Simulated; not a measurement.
# Co3Sn2: altered inputs and their outcomes

Aim, for Co3Sn2: alter the input in ways that users do by mistake, and trace each outcome to its cause.

Computed with an electronic-structure code (DFT PBEsol, scalar-relativistic, plane waves, PAW, unless a step's input says otherwise).

1 further run of the same task is left out (set aside as unsound or not needed). Runs told in other sessions of the task aren't counted.

## 1. The starting structure

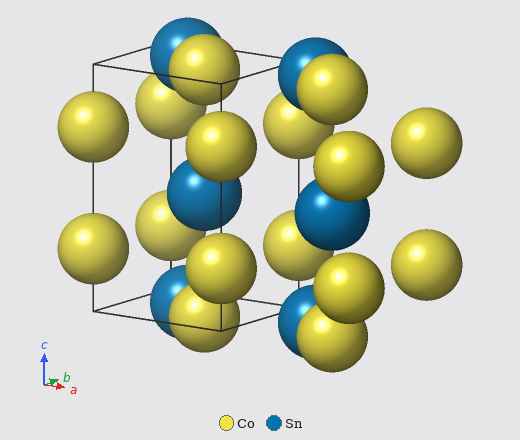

Start, viewed slightly off an axis; cobalt yellow, tin blue. 2×1×1 cells are drawn. Atoms on the faces are drawn again on the opposite ones.

As a file:

```
CELL_PARAMETERS angstrom
4.22299 0.00000 0.00000
-2.11150 3.65722 0.00000
0.00000 0.00000 5.06685
ATOMIC_POSITIONS crystal
Co 0.00000 0.00000 0.74636
Co 0.00000 0.00000 0.25364
Co 0.66667 0.33333 0.00000
Sn 0.66667 0.33333 0.50000
Sn 0.33333 0.66667 0.00000
```

The structure comes from the Materials Project (structure only); it is used as listed.

## 2. The base input

input.yaml

```yaml
crystal:
  lattice:
    - [4.2229921449, 0.0, 0.0]
    - [-2.1114960725, 3.6572184775, 0.0]
    - [0.0, 0.0, 5.066854]
  atoms:
    - { symbol: Co, position: [0.0, 0.0, 0.746357], spin: 1.28 }
    - { symbol: Co, position: [0.0, 0.0, 0.253643], spin: 1.28 }
    - { symbol: Co, position: [0.66666667, 0.33333333, 0.0], spin: 0.61 }
    - { symbol: Sn, position: [0.66666667, 0.33333333, 0.5] }
    - { symbol: Sn, position: [0.33333333, 0.66666667, 0.0] }
basis:
  ecutwfc: 420
kpoints:
  mp_grid: { grid: [12, 12, 8] }
hamiltonian:
  xc: pbesol
scf:
  occupations: { method: gaussian, width: 0.1 }
output:
  forces: true
  stress: true
  eigenvalues: true
  populations: true
  write_density: true
  write_potential: true
  elf: true
  volumetric_format: npy
magnetization:
  spin_polarized: true
```

Its results, from an earlier run: -5435.6682 eV/atom at zero smearing, pressure -5.88 GPa, largest force 0.002 eV/Å, no gap on the mesh, site moments Co +1.14 (×2), Co +0.50 μB, in 17 SCF cycles and 2.3 min.

Besides its fault, a trial may differ from the base in small things (no populations, a cap on cycles, a coarser mesh, a wider smearing) that keep it short.

## 3. Trial 1

input.yaml

```yaml
crystal:
  lattice:
    - [4.2229921449, 0.0, 0.0]
    - [-2.1114960725, 3.6572184775, 0.0]
    - [0.0, 0.0, 5.066854]
  atoms:
    - { symbol: Co, position: [0.0, 0.0, 3.7817], spin: 1.25 }
    - { symbol: Co, position: [0.0, 0.0, 1.2852], spin: 1.25 }
    - { symbol: Co, position: [2.1115, 1.2191, 0.0], spin: 0.55 }
    - { symbol: Sn, position: [2.1115, 1.2191, 2.5334] }
    - { symbol: Sn, position: [0.0, 2.4381, 0.0] }
basis:
  ecutwfc: 420
kpoints:
  mp_grid: { grid: [6, 6, 4] }
hamiltonian:
  xc: pbesol
scf:
  occupations: { method: gaussian, width: 0.1 }
  max_iter: 89
output:
  forces: true
  stress: true
  eigenvalues: true
  populations: true
magnetization:
  spin_polarized: true
```

On the command line:

```console
$ dft run input.yaml --threads 1 --pin off --max-ram 2560MiB --backend cpu --events-out ev --progress --plain --runs-dir out
```

Output:

```text
Warning: RAYON_NUM_THREADS=1 ignored (pool sized by the plan → 1); use --threads N
Engine: dft, x86_64-unknown-linux-gnu
Pseudopotentials: kind: paw
Pseudopotential: Co, paw, valence charge 17, recommended cutoff 420 eV (normal), Co.paw
Pseudopotential: Sn, paw, valence charge 14, recommended cutoff 420 eV (normal), Sn.paw
Functional definition: PBEsol
  exchange = pbesol_x
  correlation = pbesol_c
Crystal: 5 atoms, lattice volume = 78.255 Å³
Basis set: ecut = 420 eV, 1499 PW (Γ), exchange–correlation on 60×60×72 points (8 copies of the dense FFT grid, shifted against one another)
Bands: 50, of which v1, the nominal top of the filled ones, is band 40 counted from 1 (39 counted from 0)
Symmetry: 1 space group operations
Space group: P1 (ITA 1), of the structure as read, at distance tolerance 4.3e-5 Å
Magnetic group: BNS 1.1 (UNI 1), of the structure as read, at distance tolerance 4.3e-5 Å
k-points: 76 of 144 (time reversal used)
Non-local potential: Co, projectors of the file, l = 0: 3, l = 1: 2, l = 2: 3, l = 3: 1
Non-local potential: Sn, projectors of the file, l = 0: 2, l = 1: 2, l = 2: 2, l = 3: 2
PAW form: soft (Blöchl's): semilocal exchange-correlation on the pseudo side does not see the compensation charge
PAW frozen core: Co, regenerated for the run's functional, and the local potential with it (the file was generated under x = pbe(κ = 0.804, μ = 0.2195149727645171), c = pbe(β = 0.06672455060314922))
PAW frozen core: Sn, regenerated for the run's functional, and the local potential with it (the file was generated under x = pbe(κ = 0.804, μ = 0.2195149727645171), c = pbe(β = 0.06672455060314922))
PAW one-centre angular grid: Co, 590 points (default); XC on 64 Gauss nodes
PAW one-centre angular grid: Sn, 590 points (default); XC on 64 Gauss nodes
Initial density: superposition of atomic densities (chi_scale 0.1, normalization cell)
Starting moments: Σ|m| = 3.05 μB on 3 of 5 sites
Initial wavefunctions: pseudopotential atomic-orbital guess
Functional: x = pbesol(κ = 0.804, μ = 0.12345679012345678), c = pbesol(β = 0.046)
SCF iter   1: F=—  HF=-27006.740241 eV  |F-HF|=—  |Δ(HF+E_count)|=         —  Δρ=1.77e-1 (↑1.06e-1 ↓1.77e-1)  dr2=3.70e1  dr2_m=2.63e0  M=1.054 μB ∫|m|=1.110 μB  β_m=0.30  ethr=3.10e-3  ⟨swp⟩=8.7  Hψ=42759  notcnv=0  defer=79
Mixer restart at iter 1: flushing history
preconditioner: auto → Kerker (q_TF=auto, 2.733 Å⁻¹)  [metal: Δε(μ)=0.003 eV  Ē_g=16.764 eV  σ=0.100 eV  W_gap=0.02  n_scr=22 (ndim 8)  ℏωp=31.1 eV  f_vac=0.003  D(μ)=4.80/eV (n_scr^D=52)]
spin=Collinear: Kerker preconditioning applied to the charge; magnetization (m = ρ↑ − ρ↓) channel mixes plain (no charge-response kernel on spin).
SCF iter   2: F=—  HF=-27028.115408 eV  |F-HF|=—  |Δ(HF+E_count)|=    2.14e1  Δρ=1.15e-1 (↑5.12e-2 ↓1.15e-1)  dr2=1.61e1  dr2_m=1.75e0  M=0.877 μB ∫|m|=0.933 μB  β_m=0.52  ethr=3.10e-3  ⟨swp⟩=3.2  Hψ=18330  notcnv=0  defer=506
SCF iter   3: F=—  HF=-27050.493096 eV  |F-HF|=—  |Δ(HF+E_count)|=    2.24e1  Δρ=6.82e-2 (↑5.68e-2 ↓6.82e-2)  dr2=1.46e1  dr2_m=8.87e-2  M=0.846 μB ∫|m|=0.906 μB  β_m=0.58  ethr=3.10e-3  ⟨swp⟩=3.2  Hψ=17090  notcnv=0  defer=467
SCF iter   4: F=—  HF=-27049.952858 eV  |F-HF|=—  |Δ(HF+E_count)|=   5.40e-1  Δρ=2.32e-2 (↑2.23e-2 ↓2.32e-2)  dr2=1.42e0  dr2_m=1.02e-2  M=0.639 μB ∫|m|=0.697 μB  β_m=0.69  ethr=3.10e-3  ⟨swp⟩=4.1  Hψ=17938  notcnv=0  defer=465
SCF iter   5: F=—  HF=-27050.877621 eV  |F-HF|=—  |Δ(HF+E_count)|=   9.25e-1  Δρ=1.97e-2 (↑1.69e-2 ↓1.97e-2)  dr2=4.75e-1  dr2_m=3.66e-3  M=0.737 μB ∫|m|=0.795 μB  β_m=0.85  ethr=1.80e-3  ⟨swp⟩=3.0  Hψ=17125  notcnv=0  defer=467
SCF iter   6: F=—  HF=-27051.139107 eV  |F-HF|=—  |Δ(HF+E_count)|=   2.61e-1  Δρ=2.06e-2 (↑2.05e-2 ↓2.06e-2)  dr2=9.79e-1  dr2_m=1.25e-3  M=0.817 μB ∫|m|=0.882 μB  β_m=0.63  ethr=6.01e-4  ⟨swp⟩=3.0  Hψ=17175  notcnv=0  defer=471
SCF iter   7: F=—  HF=-27051.003703 eV  |F-HF|=—  |Δ(HF+E_count)|=   1.35e-1  Δρ=6.17e-3 (↑6.17e-3 ↓5.53e-3)  dr2=1.31e-1  dr2_m=1.79e-4  M=0.826 μB ∫|m|=0.893 μB  β_m=0.73  ethr=6.01e-4  ⟨swp⟩=2.3  Hψ=12522  notcnv=0  defer=454
SCF iter   8: F=—  HF=-27051.005574 eV  |F-HF|=—  |Δ(HF+E_count)|=   1.87e-3  Δρ=2.22e-3 (↑2.22e-3 ↓2.14e-3)  dr2=1.18e-2  dr2_m=1.23e-4  M=0.831 μB ∫|m|=0.899 μB  β_m=0.72  ethr=1.65e-4  ⟨swp⟩=2.0  Hψ=10869  notcnv=0  defer=454
SCF iter   9: F=—  HF=-27051.005346 eV  |F-HF|=—  |Δ(HF+E_count)|=   2.28e-4  Δρ=2.39e-3 (↑2.39e-3 ↓2.14e-3)  dr2=1.14e-2  dr2_m=1.51e-4  M=0.839 μB ∫|m|=0.908 μB  β_m=0.64  ethr=1.50e-5  ⟨swp⟩=2.4  Hψ=13607  notcnv=0  defer=454
SCF iter  10: F=—  HF=-27051.004250 eV  |F-HF|=—  |Δ(HF+E_count)|=   1.10e-3  Δρ=4.59e-4 (↑3.35e-4 ↓4.59e-4)  dr2=5.37e-4  dr2_m=1.08e-5  M=0.842 μB ∫|m|=0.912 μB  β_m=0.82  ethr=1.44e-5  ⟨swp⟩=2.0  Hψ=10368  notcnv=0  defer=454
SCF iter  11: F=—  HF=-27051.004352 eV  |F-HF|=—  |Δ(HF+E_count)|=   1.03e-4  Δρ=4.27e-4 (↑3.80e-4 ↓4.27e-4)  dr2=3.95e-4  dr2_m=2.47e-6  M=0.844 μB ∫|m|=0.914 μB  β_m=0.91  ethr=6.80e-7  ⟨swp⟩=3.4  Hψ=13103  notcnv=0  defer=454
SCF iter  12: F=—  HF=-27051.004391 eV  |F-HF|=—  |Δ(HF+E_count)|=   3.85e-5  Δρ=4.68e-4 (↑4.37e-4 ↓4.68e-4)  dr2=4.53e-4  dr2_m=1.73e-6  M=0.843 μB ∫|m|=0.914 μB  β_m=0.75  ethr=5.00e-7  ⟨swp⟩=2.0  Hψ=12982  notcnv=0  defer=454
SCF iter  13: F=—  HF=-27051.004337 eV  |F-HF|=—  |Δ(HF+E_count)|=   5.40e-5  Δρ=1.02e-4 (↑8.25e-5 ↓1.02e-4)  dr2=2.27e-5  dr2_m=2.84e-7  M=0.844 μB ∫|m|=0.915 μB  β_m=0.82  ethr=5.00e-7  ⟨swp⟩=2.0  Hψ=10241  notcnv=0  defer=454
SCF iter  14: F=—  HF=-27051.004416 eV  |F-HF|=—  |Δ(HF+E_count)|=   7.94e-5  Δρ=8.66e-5 (↑7.78e-5 ↓8.66e-5)  dr2=1.72e-5  dr2_m=5.51e-8  M=0.844 μB ∫|m|=0.915 μB  β_m=0.91  ethr=2.88e-8  ⟨swp⟩=2.1  Hψ=10929  notcnv=0  defer=454
SCF iter  15: F=—  HF=-27051.004416 eV  |F-HF|=—  |Δ(HF+E_count)|=   7.51e-7  Δρ=1.26e-5 (↑1.02e-5 ↓1.26e-5)  dr2=6.49e-7  dr2_m=1.53e-8  M=0.844 μB ∫|m|=0.914 μB  β_m=0.93  ethr=2.18e-8  ⟨swp⟩=2.0  Hψ=8832  notcnv=0  defer=454
SCF iter  16: F=—  HF=-27051.004416 eV  |F-HF|=—  |Δ(HF+E_count)|=   1.13e-8  Δρ=1.81e-5 (↑1.35e-5 ↓1.81e-5)  dr2=5.68e-7  dr2_m=4.33e-9  M=0.843 μB ∫|m|=0.914 μB  β_m=0.96  ethr=8.21e-10  ⟨swp⟩=2.8  Hψ=15328  notcnv=0  defer=454
SCF iter  17: F=—  HF=-27051.004416 eV  |F-HF|=—  |Δ(HF+E_count)|=   4.68e-8  Δρ=2.79e-6 (↑1.80e-6 ↓2.79e-6)  dr2=1.28e-8  dr2_m=4.93e-10  M=0.843 μB ∫|m|=0.914 μB  β_m=0.92  ethr=7.18e-10  ⟨swp⟩=2.0  Hψ=8874  notcnv=0  defer=454
SCF iter  18: F=-27051.004415 eV  HF=-27051.004416 eV  |F-HF|=5.95e-8  |Δ(HF+E_count)|=   4.51e-9  Δρ=5.75e-6 (↑4.98e-6 ↓5.75e-6)  dr2=6.49e-8  dr2_m=3.13e-10  M=0.843 μB ∫|m|=0.914 μB  ethr=1.62e-11  ⟨swp⟩=12.3  Hψ=45004  notcnv=0
SCF 1 converged in 18 iterations: F = -27051.004415 eV  dr2 = 6.49e-8
SCF converged after 18 iterations
Magnetization: 0.8434 μB (39.9217 up, 39.0783 down)
Absolute magnetization: 0.9161 μB (∫|ρ↑−ρ↓|, with the PAW one-centre terms)
Spin contamination: 0.0211 ħ² per cell (⟨S²⟩ above its minimum at these occupations)
Per-site moments (μB) at R_I (Å): [(0.2039933004967784, 0.5634195007249408), (0.22123629549922227, 0.6151209856320885), (0.19577316600250738, 0.5073086164906319), (0.006634770191475896, 0.6151209856320885), (0.007954804524666485, 0.5073086164906319)]
Free energy (F): -27051.004415 eV
Harris-Foulkes:  -27051.004416 eV  (|F-HF|=5.95e-8)
Internal energy: -27050.981385 eV  (E = F + TS)
E sigma→0 (E₀):  -27050.992900 eV
Entropy (-TS):   -0.023030 eV (-4.606 meV/atom)
Fermi energy:    14.843054 eV
--- Per-component energies (eV) ---
  E_band       = -1134.496205
  E_kinetic    = 1826.939454
  E_local      = -18735.842524  (includes V_loc(G=0)·N_el)
  E_nonlocal   = 1630.226609
  E_hartree    = 8752.308991
  E_xc         = -1235.821374
  E_vxc        = -810.815505  (∫ρ·V_xc dr)
  E_paw        = -12799.433034  (= ΣΔE_a)
  E_vpaw       = -2549.645202  (= ΣTr[D̂ρ^β])
  E_aug_tail   = 0.000191  (compensation charges beyond the density's cutoff)
  E_ewald      = -6490.494636
  E_core_change = 1.134937  (= ΣΔE_core)
  E_smearing   = -0.023030  (= −TS)
  E_closure    = 0.000000  (closes the sum)
  Σ components = -27051.004415   (vs F -27051.004415, Δ=0.00e0)
--- Forces (eV/Å), atoms counted from 1 ---
  atom   1  Co     2.07135281   -86.67897835    17.41535639
  atom   2  Co     0.50930320   -55.71060231   -53.15988690
  atom   3  Co   249.78420551  -170.68946949    36.53623214
  atom   4  Sn     2.09853076    91.14808790    -4.55559196
  atom   5  Sn  -254.46364802   221.93088869     3.76377386
  max |Σ_I F_I| component: 2.56e-4 eV/Å
--- Stress (GPa, compression-positive) ---
      484.143459    -424.859770      -5.659013
     -424.859772     596.701619      63.765783
       -5.659015      63.765791     578.965707
  P = ⅓ Tr σ = 553.2703 GPa (5532.703 kbar)
--- Band table (eV; the first three rows and the last of 152) ---
  k-point 0 ↑: bands = ["-84.1179", "-80.9091", "-80.1566", "-52.8550", "-49.1009", "-47.7121", "-45.7970", "-44.8458", "-44.3848", "-43.9476", "-43.2240", "-43.1283", "-11.7590", "-11.3244", "-9.8741", "-9.2218", "-9.1687", "-8.5795", "-8.5020", "-8.2233", "-8.0238", "-7.7760", "3.7847", "5.0128", "6.0426", "6.4658", "8.2415", "8.5418", "10.0050", "11.1265", "11.2255", "11.4242", "12.3943", "12.9032", "13.0435", "13.2894", "13.3346", "14.6407", "14.7247", "15.1105", "15.9590", "16.2434", "18.5577", "19.0656", "20.7178", "21.4499", "21.7118", "21.7744", "22.9208", "23.1579"]
  k-point 1 ↑: bands = ["-84.1157", "-80.9234", "-80.1485", "-52.8520", "-49.0971", "-47.7115", "-45.8170", "-44.8248", "-44.3801", "-43.9335", "-43.2587", "-43.1297", "-11.7597", "-11.3266", "-9.8675", "-9.3264", "-9.1846", "-8.5250", "-8.4690", "-8.1937", "-8.0351", "-7.7703", "4.0827", "5.1396", "6.0181", "6.4490", "7.8174", "8.5874", "9.1904", "10.8446", "11.1750", "11.3581", "12.5080", "12.6588", "13.4401", "13.6488", "14.0282", "14.5147", "14.8107", "15.7553", "16.4076", "16.7416", "18.6065", "18.9449", "20.1425", "20.5100", "20.8863", "21.5218", "22.0662", "23.0480"]
  k-point 2 ↑: bands = ["-84.1103", "-80.9355", "-80.1403", "-52.8478", "-49.0926", "-47.7103", "-45.8357", "-44.8050", "-44.3752", "-43.9145", "-43.2945", "-43.1310", "-11.7584", "-11.3286", "-9.8595", "-9.4166", "-9.1896", "-8.5282", "-8.4080", "-8.1444", "-8.0567", "-7.7645", "4.5574", "5.2765", "5.8717", "6.2998", "7.2437", "8.7117", "9.0982", "10.6446", "10.9567", "10.9843", "12.4131", "12.7980", "13.6346", "13.8406", "14.2971", "14.4434", "15.0558", "16.7274", "17.1698", "17.6037", "18.3890", "18.6606", "19.5114", "20.2496", "20.5196", "21.3985", "21.7479", "22.1948"]
  k-point 75 ↓: bands = ["-83.7953", "-80.6313", "-79.8341", "-52.5030", "-48.8656", "-47.3936", "-45.6462", "-44.5791", "-44.0557", "-43.5802", "-42.8955", "-42.7986", "-11.7280", "-11.3220", "-9.8129", "-9.3655", "-9.1624", "-8.5173", "-8.3931", "-8.1271", "-8.0465", "-7.7465", "5.5177", "5.9657", "6.4655", "7.3971", "7.7449", "8.8167", "9.3656", "10.0529", "10.4336", "11.3446", "11.7708", "11.9726", "12.9320", "13.3364", "14.1336", "14.1927", "14.4919", "14.9670", "15.5785", "16.2531", "17.1376", "18.2666", "18.9335", "21.3061", "22.7862", "24.0433", "24.1981", "27.0471"]
--- Löwdin populations: 5 sites ---
  site symbol       q [e]    m [muB]
     0     Co     16.8351     0.2895
     1     Co     16.9817     0.2778
     2     Co     16.7539     0.2718
     3     Sn     13.7265    -0.0173
     4     Sn     13.8370     0.0121
  spilling = 0.010960 (of n_electrons = 79.000000)
```

It took 2.1 min on 1 thread of Intel Xeon Platinum 8259CL at 2.50GHz (Skylake/Cascade Lake), shared host; peak memory 0.69 GiB.

**Diagnosis.** The run finishes without an error. The fault is Cartesian positions typed as fractional ones. The positions, taken modulo the cell, no longer form the crystal. It gives an energy at zero smearing 25.47 eV per atom above the sound run's, a pressure of 553.3 GPa against -5.9, a largest force of 337.67 eV/Å against 0.00 and site moments Co +0.20 (×2), Co +0.22 μB against Co +1.14 (×2), Co +0.50. Remedy: fractional positions.

(Part 1 of 2 ends here.)
